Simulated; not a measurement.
# F on a Mo(100) slab cut from the Im-3m phase: a line through an energy map

One line of a two-coordinate grid on F on a Mo(100) slab cut from the Im-3m phase (4 atoms of substrate and one adsorbate in a 1 × 1 cell): height of F5 above the plane of Mo4 is varied, at position of F5 along the first surface vector, from above Mo4 = 1.58 Å.

The COD entry's cell or inner coordinates are ideal or old and differ from later refinements, so a difference from it is no clean test against experiment.

Program: an electronic-structure code. Level of theory: DFT PBE, scalar-relativistic, plane waves, PAW. These are calculated values, not measurements.

3 further runs of the same task are left out: 3 set aside as unsound or not needed.

### Step 1. The system as given

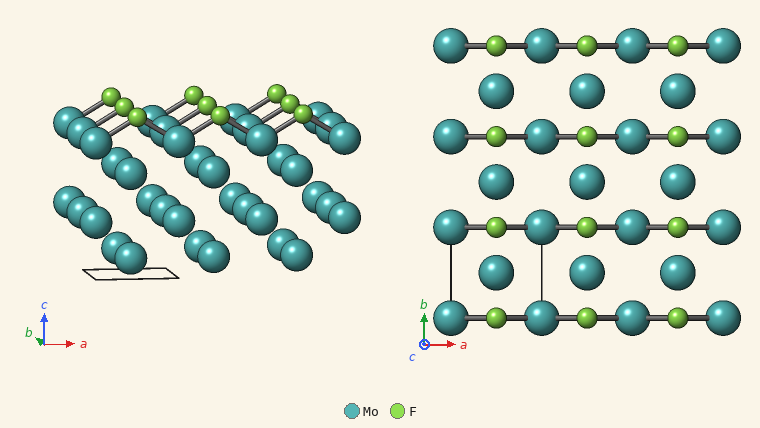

Start, viewed from the side (left, normal up) and from above (right); molybdenum teal, fluorine green; 3×3 surface cells (two deep in side views), with atoms on the cell's edges repeated; the outline under the slab is one cell, and the vacuum is left out.

Structure file:

```cif
data_structure
_symmetry_space_group_name_H-M 'P 1'
_symmetry_Int_Tables_number 1
_cell_length_a 3.1605
_cell_length_b 3.1605
_cell_length_c 21.5884
_cell_angle_alpha 90.000
_cell_angle_beta 90.000
_cell_angle_gamma 90.000
_cell_volume 215.64
loop_
_atom_site_label
_atom_site_type_symbol
_atom_site_fract_x
_atom_site_fract_y
_atom_site_fract_z
_atom_site_occupancy
Mo1 Mo 0.50000 0.50000 0.18528 1
Mo2 Mo 0.00000 0.00000 0.25848 1
Mo3 Mo 0.50000 0.50000 0.33403 1
Mo4 Mo 0.00000 0.00000 0.39782 1
F1 F 0.50000 0.00000 0.44183 1
```

This is the geometry of the first run shown, built on a cell relaxed beforehand with the same method.

### Step 2. Plan of the line

Atoms count from 1 in the order of the input.

F is moved along a line over the surface and along the normal, above a rigid substrate.

The axes are (1) position of F5 along the first surface vector, from above Mo4: 6 values from 0.00 to 2.63 Å, periodic; (2) height of F5 above the plane of Mo4: 8 values from 0.95 to 3.87 Å.

Nothing else is relaxed. Points are written as (first, second).

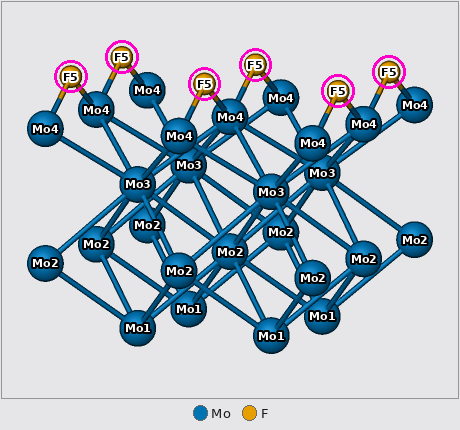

The geometry at (1.58 Å, 0.95 Å). Rings mark the moved atoms.

### Step 3. The run at (1.58 Å, 0.95 Å)

The cell repeats along c, and a dipole correction in the vacuum removes the field between the copies.

The input, input.yaml:

```yaml
crystal:
  lattice:
    - [3.1604678736, 0.0, 0.0]
    - [0.0, 3.1604678736, 0.0]
    - [0.0, 0.0, 21.5883895098]
  atoms:
    - { symbol: Mo, position: [0.5, 0.5, 0.18528478] }
    - { symbol: Mo, position: [0.0, 0.0, 0.2584831042] }
    - { symbol: Mo, position: [0.5, 0.5, 0.3340309611] }
    - { symbol: Mo, position: [0.0, 0.0, 0.3978244651] }
    - { symbol: F, position: [0.5, 0.0, 0.4418296004], spin: 1.0 }
basis:
  ecutwfc: 420
kpoints:
  mp_grid: { grid: [8, 8, 1] }
hamiltonian:
  xc: pbe
  pseudopotentials: { kind: paw, paw: { folder: soft_1 } }
scf:
  occupations: { method: gaussian, width: 0.1 }
output:
  forces: true
  eigenvalues: true
  populations: true
magnetization:
  spin_polarized: true
efield:
  axis: 3
  dipole_correction: true
  ramp_width: 0.04
```

The run is started by

```sh
$ dft run input.yaml --threads 1 --pin off --max-ram 3072MiB --backend cpu --events-out ev --progress --plain --runs-dir out
```

Output (excerpt; [...] marks lines left out):

```text
Warning: RAYON_NUM_THREADS=1 ignored (pool sized by the plan → 1); use --threads N
[...]
Pseudopotentials: kind: paw
Pseudopotential: Mo, paw, valence charge 14, recommended cutoff 420 eV (normal), <dir>
Pseudopotential: F, paw, valence charge 7, recommended cutoff 420 eV (normal), <dir>
Functional definition: PBE
[...]
Crystal: 5 atoms, lattice volume = 215.637 Å³
Basis set: ecut = 420 eV, 4241 PW (Γ), exchange–correlation on 48×48×300 points (8 copies of the dense FFT grid, shifted against one another)
Bands: 39, of which v1, the nominal top of the filled ones, is band 32 counted from 1 (31 counted from 0)
Symmetry: 4 space group operations
k-points: 25 of 64
[...]
Starting moments: Σ|m| = 1 μB on 1 of 5 sites
[...]
SCF iter   1: F=—  HF=-20630.360134 eV  |F-HF|=—  |Δ(HF+E_count)|=         —  Δρ=4.53e-2 (↑3.43e-2 ↓4.53e-2)  dr2=3.00e1  dr2_m=1.09e0  M=0.021 μB ∫|m|=0.123 μB  β_m=0.31  ethr=3.10e-3  p=0.000 e·Å  D=8.21e-8 V/Å  ΔV_dip=-0.00 eV  dr2_dipole=1.96e-1  V_vac-E_F(+/−)=5.85/5.85 eV  ⟨swp⟩=9.0 [...]
spin=Collinear: LDOS preconditioning applied to the charge; magnetization (m = ρ↑ − ρ↓) channel mixes plain (no charge-response kernel on spin).
[...]
density mixer auto → msr1: a metal under ldos (density of states about μ 1.74 of a free-electron gas's, 42 screened modes)
[...]
SCF iter  16: F=-20627.813312 eV  HF=-20627.813312 eV  |F-HF|=4.37e-11  |Δ(HF+E_count)|=  3.97e-10  Δρ=1.79e-7 (↑1.79e-7 ↓1.28e-7)  dr2=1.34e-10  dr2_m=2.96e-11  M=-0.000 μB ∫|m|=0.000 μB  ethr=3.54e-12  p=0.048 e·Å  D=4.07e-2 V/Å  ΔV_dip=-0.88 eV  dr2_dipole=3.57e-12  [...]
WARN: the starting moments were not kept: the SCF closed with an absolute magnetisation of 4.0e-5 μB, where they sum to 1 μB in size (1 site). That is at most 0.1 of that sum. Measured as dr2_m measures the in/out step, that magnetisation stands 1.9e-10 eV from none, at or under the [...]
SCF converged after 16 iterations
Magnetization: -0.0000 μB (31.5000 up, 31.5000 down)
Absolute magnetization: 0.0000 μB (∫|ρ↑−ρ↓|, with the PAW one-centre terms)
Spin contamination: 0.0000 ħ² per cell (⟨S²⟩ above its minimum at these occupations)
Per-site moments (μB) at R_I (Å): [(-1.9731946657360755e-5, 1.1290312542858825), (7.956696978011766e-6, 1.1290312542858825), (-7.199138857048872e-7, 1.0828384840602445), (3.4057657376199577e-7, 0.760572070358001), (1.6636925875469387e-7, 0.760572070358001)]
Free energy (F): -20627.813312 eV
[...]
E sigma→0 (E₀):  -20627.804496 eV
Entropy (-TS):   -0.017632 eV (-3.526 meV/atom)
Fermi energy:    4.175154 eV
Dipole field:    D = 0.040677 V/Å  (p = 0.048474 e·Å, saw-weighted, corrected)
Work function:   Φ+ = 2.9588 eV   Φ− = 3.8370 eV
Levels:          The Fermi level and band energies are counted from a zero that moves with the ramp; work functions are not
[...]
--- Forces (eV/Å), atoms counted from 1 ---
  atom   1  Mo     0.00000000     0.00000000     2.04225760
  atom   2  Mo     0.00000000     0.00000000    -1.93195349
  atom   3  Mo     0.00000000     0.00000000    -3.16511632
  atom   4  Mo     0.00000000     0.00000000    -4.69841163
  atom   5  F      0.00000000     0.00000000     7.75321670
[...]
--- Band table (eV; the first three rows and the last of 50) ---
[...]
--- Löwdin populations: 5 sites ---
  site symbol       q [e]    m [muB]
     0     Mo     13.9933    -0.0000
     1     Mo     13.8324     0.0000
     2     Mo     13.9074    -0.0000
     3     Mo     13.6077     0.0000
     4      F      7.3382     0.0000
  spilling = 0.005096 (of n_electrons = 63.000000)
```

Wall time 19 s (1 thread of AMD EPYC 9R45 (Zen 5), shared host); peak memory 0.62 GiB.

This gives work function 2.96 eV (top face), 3.84 eV (bottom face); dipole along +c 0.048 e·Å per cell.

### Step 4. The run at (1.58 Å, 1.28 Å)

Changes to input.yaml since step 3:

```diff
@@ -10,3 +10,3 @@
     - { symbol: Mo, position: [0.0, 0.0, 0.3978244651] }
-    - { symbol: F, position: [0.5, 0.0, 0.4418296004], spin: 1.0 }
+    - { symbol: F, position: [0.5, 0.0, 0.4571155947], spin: 1.0 }
 basis:
```

The run is started by

```sh
$ dft run input.yaml --threads 1 --pin off --max-ram 3072MiB --backend cpu --events-out ev --progress --plain --runs-dir out
```

Output (excerpt; [...] marks lines left out):

```text
[...]
WARN: the starting moments were not kept: the SCF closed with an absolute magnetisation of 5.7e-5 μB, where they sum to 1 μB in size (1 site). That is at most 0.1 of that sum. Measured as dr2_m measures the in/out step, that magnetisation stands 4.1e-10 eV from none, at or under the [...]
SCF converged after 14 iterations
Magnetization: -0.0000 μB (31.5000 up, 31.5000 down)
Absolute magnetization: 0.0001 μB (∫|ρ↑−ρ↓|, with the PAW one-centre terms)
Spin contamination: 0.0000 ħ² per cell (⟨S²⟩ above its minimum at these occupations)
Per-site moments (μB) at R_I (Å): [(-2.9064566743156547e-5, 1.1290312542858825), (1.075126812731008e-5, 1.1290312542858825), (5.582283352626088e-7, 1.0828384840602445), (-7.845050215530896e-7, 0.8388610482610506), (3.125979329712976e-7, 0.8388610482610506)]
Free energy (F): -20629.496609 eV
[...]
E sigma→0 (E₀):  -20629.488770 eV
Entropy (-TS):   -0.015679 eV (-3.136 meV/atom)
Fermi energy:    3.475915 eV
Dipole field:    D = -0.049001 V/Å  (p = -0.058394 e·Å, saw-weighted, corrected)
Work function:   Φ+ = 4.8711 eV   Φ− = 3.8132 eV
Levels:          The Fermi level and band energies are counted from a zero that moves with the ramp; work functions are not
[...]
--- Forces (eV/Å), atoms counted from 1 ---
  atom   1  Mo     0.00000000     0.00000000     1.95644139
  atom   2  Mo     0.00000000     0.00000000    -1.99481756
  atom   3  Mo     0.00000000     0.00000000    -1.81775210
  atom   4  Mo     0.00000000     0.00000000    -0.50547868
  atom   5  F      0.00000000     0.00000000     2.36160777
[...]
--- Band table (eV; the first three rows and the last of 50) ---
[...]
--- Löwdin populations: 5 sites ---
  site symbol       q [e]    m [muB]
     0     Mo     14.0002    -0.0000
     1     Mo     13.8409     0.0000
     2     Mo     13.8823     0.0000
     3     Mo     13.5194    -0.0000
     4      F      7.4344     0.0000
  spilling = 0.005125 (of n_electrons = 63.000000)
```

Wall time 19 s (1 thread of AMD EPYC 9R45 (Zen 5), shared host); peak memory 0.62 GiB.

Read from this run: work function 4.87 eV (top face), 3.81 eV (bottom face); dipole along +c -0.058 e·Å per cell.

### Step 5. The run at (1.58 Å, 1.61 Å)

Changes to input.yaml since step 4:

```diff
@@ -10,3 +10,3 @@
     - { symbol: Mo, position: [0.0, 0.0, 0.3978244651] }
-    - { symbol: F, position: [0.5, 0.0, 0.4571155947], spin: 1.0 }
+    - { symbol: F, position: [0.5, 0.0, 0.4724015891], spin: 1.0 }
 basis:
```

The run is started by

```sh
$ dft run input.yaml --threads 1 --pin off --max-ram 3072MiB --backend cpu --events-out ev --progress --plain --runs-dir out
```

Output (excerpt; [...] marks lines left out):

```text
Warning: RAYON_NUM_THREADS=1 ignored (pool sized by the plan → 1); use --threads N
[...]
[... 4 set-up lines as earlier in the session ...]
[...]
Crystal: 5 atoms, lattice volume = 215.637 Å³
Basis set: ecut = 420 eV, 4241 PW (Γ), exchange–correlation on 48×48×300 points (8 copies of the dense FFT grid, shifted against one another)
Bands: 39, of which v1, the nominal top of the filled ones, is band 32 counted from 1 (31 counted from 0)
[... 1 set-up line as earlier in the session ...]
k-points: 25 of 64
[...]
Starting moments: Σ|m| = 1 μB on 1 of 5 sites
[...]
SCF iter   1: F=—  HF=-20632.443356 eV  |F-HF|=—  |Δ(HF+E_count)|=         —  Δρ=4.78e-2 (↑3.39e-2 ↓4.78e-2)  dr2=3.01e1  dr2_m=1.07e0  M=0.015 μB ∫|m|=0.135 μB  β_m=0.30  ethr=3.10e-3  p=0.000 e·Å  D=3.42e-8 V/Å  ΔV_dip=-0.00 eV  dr2_dipole=3.02e0  V_vac-E_F(+/−)=6.00/6.00 eV  ⟨swp⟩=8.8  [...]
WARN: the starting moments were not kept: the SCF closed with an absolute magnetisation of 2.5e-5 μB, where they sum to 1 μB in size (1 site). That is at most 0.1 of that sum. Measured as dr2_m measures the in/out step, that magnetisation stands 7.9e-11 eV from none, at or under the [...]
Free energy (F): -20629.545920 eV
[...]
E sigma→0 (E₀):  -20629.537603 eV
Entropy (-TS):   -0.016635 eV (-3.327 meV/atom)
Fermi energy:    2.646391 eV
Dipole field:    D = -0.148355 V/Å  (p = -0.176793 e·Å, saw-weighted, corrected)
Work function:   Φ+ = 7.0375 eV   Φ− = 3.8347 eV
Levels:          The Fermi level and band energies are counted from a zero that moves with the ramp; work functions are not
[...]
--- Forces (eV/Å), atoms counted from 1 ---
  atom   1  Mo     0.00000000     0.00000000     1.91822927
  atom   2  Mo     0.00000000     0.00000000    -2.01142971
  atom   3  Mo     0.00000000     0.00000000    -1.18852884
  atom   4  Mo     0.00000000     0.00000000     2.91494966
  atom   5  F      0.00000000     0.00000000    -1.63321591
[...]
--- Band table (eV; the first three rows and the last of 50) ---
[...]
--- Löwdin populations: 5 sites ---
  site symbol       q [e]    m [muB]
     0     Mo     14.0040     0.0000
     1     Mo     13.8448    -0.0000
     2     Mo     13.8811    -0.0000
     3     Mo     13.4821     0.0000
     4      F      7.4617     0.0000
  spilling = 0.005180 (of n_electrons = 63.000000)
```

It took 21 s on 1 thread of AMD EPYC 9R45 (Zen 5), shared host; peak memory 0.62 GiB.

This gives work function 7.04 eV (top face), 3.83 eV (bottom face); dipole along +c -0.177 e·Å per cell.

### Step 6. Point (1.58 Å, 1.94 Å)

Changes to input.yaml since step 5:

```diff
@@ -10,3 +10,3 @@
     - { symbol: Mo, position: [0.0, 0.0, 0.3978244651] }
-    - { symbol: F, position: [0.5, 0.0, 0.4724015891], spin: 1.0 }
+    - { symbol: F, position: [0.5, 0.0, 0.4876875834], spin: 1.0 }
 basis:
```

The run is started by

```sh
$ dft run input.yaml --threads 1 --pin off --max-ram 3072MiB --backend cpu --events-out ev --progress --plain --runs-dir out
```

Output (excerpt; [...] marks lines left out):

```text
Warning: RAYON_NUM_THREADS=1 ignored (pool sized by the plan → 1); use --threads N
[...]
[... 4 set-up lines as earlier in the session ...]
[...]
Crystal: 5 atoms, lattice volume = 215.637 Å³
Basis set: ecut = 420 eV, 4241 PW (Γ), exchange–correlation on 48×48×300 points (8 copies of the dense FFT grid, shifted against one another)
Bands: 39, of which v1, the nominal top of the filled ones, is band 32 counted from 1 (31 counted from 0)
[... 1 set-up line as earlier in the session ...]
k-points: 25 of 64
[...]
Starting moments: Σ|m| = 1 μB on 1 of 5 sites
[...]
SCF iter   1: F=—  HF=-20631.934390 eV  |F-HF|=—  |Δ(HF+E_count)|=         —  Δρ=4.99e-2 (↑3.36e-2 ↓4.99e-2)  dr2=3.37e1  dr2_m=1.07e0  M=0.016 μB ∫|m|=0.136 μB  β_m=0.30  ethr=3.10e-3  p=-0.000 e·Å  D=-1.51e-8 V/Å  ΔV_dip=0.00 eV  dr2_dipole=6.08e0  V_vac-E_F(+/−)=6.08/6.08 eV  ⟨swp⟩=8.6 [...]
WARN: the starting moments were not kept: the SCF closed with an absolute magnetisation of 7.0e-5 μB, where they sum to 1 μB in size (1 site). That is at most 0.1 of that sum. Measured as dr2_m measures the in/out step, that magnetisation stands 5.3e-10 eV from none, at or under the [...]
Free energy (F): -20628.679817 eV
[...]
E sigma→0 (E₀):  -20628.670253 eV
Entropy (-TS):   -0.019129 eV (-3.826 meV/atom)
Fermi energy:    1.907180 eV
Dipole field:    D = -0.235777 V/Å  (p = -0.280972 e·Å, saw-weighted, corrected)
Work function:   Φ+ = 8.9300 eV   Φ− = 3.8400 eV
Levels:          The Fermi level and band energies are counted from a zero that moves with the ramp; work functions are not
[...]
--- Forces (eV/Å), atoms counted from 1 ---
  atom   1  Mo     0.00000000     0.00000000     1.89897290
  atom   2  Mo     0.00000000     0.00000000    -2.00651466
  atom   3  Mo     0.00000000     0.00000000    -0.91244885
  atom   4  Mo     0.00000000     0.00000000     4.30929824
  atom   5  F      0.00000000     0.00000000    -3.28931122
[...]
--- Band table (eV; the first three rows and the last of 50) ---
[...]
--- Löwdin populations: 5 sites ---
  site symbol       q [e]    m [muB]
     0     Mo     14.0069     0.0000
     1     Mo     13.8458    -0.0000
     2     Mo     13.8850     0.0000
     3     Mo     13.4952    -0.0000
     4      F      7.4402     0.0000
  spilling = 0.005191 (of n_electrons = 63.000000)
```

It took 23 s on 1 thread of AMD EPYC 9R45 (Zen 5), shared host; peak memory 0.62 GiB.

This gives work function 8.93 eV (top face), 3.84 eV (bottom face); dipole along +c -0.281 e·Å per cell.

### Step 7. Variant: hubbard.sites [{species: Mo, l: d, u_eff: 1.0}], hubbard.double_counting fll, mixing.algorithm anderson, mixing.beta 0.7, ecutwfc left out

Changes to input.yaml since step 6:

```diff
@@ -11,4 +11,2 @@
     - { symbol: F, position: [0.5, 0.0, 0.4876875834], spin: 1.0 }
-basis:
-  ecutwfc: 420
 kpoints:
@@ -18,4 +16,6 @@
   pseudopotentials: { kind: paw, paw: { folder: soft_1 } }
+  hubbard: { sites: [{ species: Mo, l: d, u_eff: 1.0 }], double_counting: fll }
 scf:
   occupations: { method: gaussian, width: 0.1 }
+  mixing: { algorithm: anderson, beta: 0.7 }
 output:
@@ -23,3 +23,2 @@
   eigenvalues: true
-  populations: true
 magnetization:
```

The run is started by

```sh
$ dft run input.yaml --threads 1 --pin off --max-ram 3072MiB --backend cpu --events-out ev --progress --plain --runs-dir out
```

Output (excerpt; [...] marks lines left out):

```text
Warning: RAYON_NUM_THREADS=1 ignored (pool sized by the plan → 1); use --threads N
Mo: projections on atomic orbitals take those of the free atom [Ar 3d10] 4s2 4p6 4d5 5s1, of charge +0.00 (hamiltonian.pseudopotentials.projection_atoms); the dataset's partial waves leave at most 6.0e-6 of an orbital's norm unspanned inside its sphere
F: projections on atomic orbitals take those of the free atom [He] 2s2 2p5, of charge +0.00 (hamiltonian.pseudopotentials.projection_atoms); the dataset's partial waves leave at most 1.6e-8 of an orbital's norm unspanned inside its sphere
[...]
[... 4 set-up lines as earlier in the session ...]
[...]
Crystal: 5 atoms, lattice volume = 215.637 Å³
[...]
Per-site moments (μB) at R_I (Å): [(0.0007292188712507467, 1.1290312542858825), (-0.0003442263209371513, 1.1290312542858825), (0.0001257617353690181, 1.0828384840602445), (-0.00023210464444246522, 1.0321356117043468), (2.9041830465471204e-6, 1.0321356117043468)]
Free energy (F): -20623.802666 eV
[...]
E sigma→0 (E₀):  -20623.793633 eV
Entropy (-TS):   -0.018064 eV (-3.613 meV/atom)
Fermi energy:    1.929412 eV
Dipole field:    D = -0.238682 V/Å  (p = -0.284433 e·Å, saw-weighted, corrected)
Work function:   Φ+ = 8.9207 eV   Φ− = 3.7680 eV
Levels:          The Fermi level and band energies are counted from a zero that moves with the ramp; work functions are not
[...]
--- Forces (eV/Å), atoms counted from 1 ---
  atom   1  Mo     0.00000000     0.00000000     1.92762340
  atom   2  Mo     0.00000000     0.00000000    -2.05835867
  atom   3  Mo     0.00000000     0.00000000    -0.88838318
  atom   4  Mo     0.00000000     0.00000000     4.33188929
  atom   5  F      0.00000000     0.00000000    -3.31277908
[...]
--- Band table (eV; the first three rows and the last of 50) ---
[...]
Occupation matrices written to <dir>
```

Run time: 47 s. Hardware: 1 thread of AMD EPYC 9R45 (Zen 5), shared host; peak memory 0.71 GiB.

```
    run     ending                                          energy change  gap (eV)  force (eV/Å)  cycles  time
 step 6  converged                                                      0      0.00          4.31      17  23 s
variant  converged  +975.4 meV/atom (U changed: no physical gain or loss)      0.00          4.33      34  47 s
```

Changing the Hubbard U and mixing moves the energy by +975.4 meV/atom, and the largest force goes from 4.31 to 4.33 eV/Å. The U term adds an energy of its own, so the shift says nothing about which run is better. Cost: 34 SCF cycles against 17, 47 s against 23 s.

### Step 8. Point (1.58 Å, 2.27 Å)

Changes to input.yaml since step 6:

```diff
@@ -10,3 +10,3 @@
     - { symbol: Mo, position: [0.0, 0.0, 0.3978244651] }
-    - { symbol: F, position: [0.5, 0.0, 0.4876875834], spin: 1.0 }
+    - { symbol: F, position: [0.5, 0.0, 0.5029735778], spin: 1.0 }
 basis:
```

The run is started by

```sh
$ dft run input.yaml --threads 1 --pin off --max-ram 3072MiB --backend cpu --events-out ev --progress --plain --runs-dir out
```

Output (excerpt; [...] marks lines left out):

```text
[...]
WARN: the starting moments were not kept: the SCF closed with an absolute magnetisation of 7.2e-5 μB, where they sum to 1 μB in size (1 site). That is at most 0.1 of that sum. Measured as dr2_m measures the in/out step, that magnetisation stands 5.7e-10 eV from none, at or under the [...]
SCF converged after 19 iterations
Magnetization: 0.0000 μB (31.5000 up, 31.5000 down)
Absolute magnetization: 0.0001 μB (∫|ρ↑−ρ↓|, with the PAW one-centre terms)
Spin contamination: 0.0000 ħ² per cell (⟨S²⟩ above its minimum at these occupations)
Per-site moments (μB) at R_I (Å): [(3.4148042664988715e-5, 1.1290312542858825), (-1.2759749572097821e-5, 1.1290312542858825), (1.9204861778280914e-6, 1.0828384840602445), (-4.006691881689456e-6, 1.0828384840602445), (-8.669702569305293e-10, 1.1409215573434037)]
Free energy (F): -20627.546048 eV
[...]
E sigma→0 (E₀):  -20627.535606 eV
Entropy (-TS):   -0.020885 eV (-4.177 meV/atom)
Fermi energy:    1.436850 eV
Dipole field:    D = -0.291182 V/Å  (p = -0.346997 e·Å, saw-weighted, corrected)
Work function:   Φ+ = 10.1296 eV   Φ− = 3.8435 eV
Levels:          The Fermi level and band energies are counted from a zero that moves with the ramp; work functions are not
[...]
--- Forces (eV/Å), atoms counted from 1 ---
  atom   1  Mo     0.00000000     0.00000000     1.88050307
  atom   2  Mo     0.00000000     0.00000000    -1.98566510
  atom   3  Mo     0.00000000     0.00000000    -0.72688934
  atom   4  Mo     0.00000000     0.00000000     4.21621159
  atom   5  F      0.00000000     0.00000000    -3.38415931
[...]
--- Band table (eV; the first three rows and the last of 50) ---
[...]
--- Löwdin populations: 5 sites ---
  site symbol       q [e]    m [muB]
     0     Mo     14.0076     0.0000
     1     Mo     13.8469    -0.0000
     2     Mo     13.8866     0.0000
     3     Mo     13.5507    -0.0000
     4      F      7.3868     0.0000
  spilling = 0.005101 (of n_electrons = 63.000000)
```

Run time: 25 s. Hardware: 1 thread of AMD EPYC 9R45 (Zen 5), shared host; peak memory 0.62 GiB.

From the log: work function 10.13 eV (top face), 3.84 eV (bottom face); dipole along +c -0.347 e·Å per cell.

(Continued in part 2 of 2.)
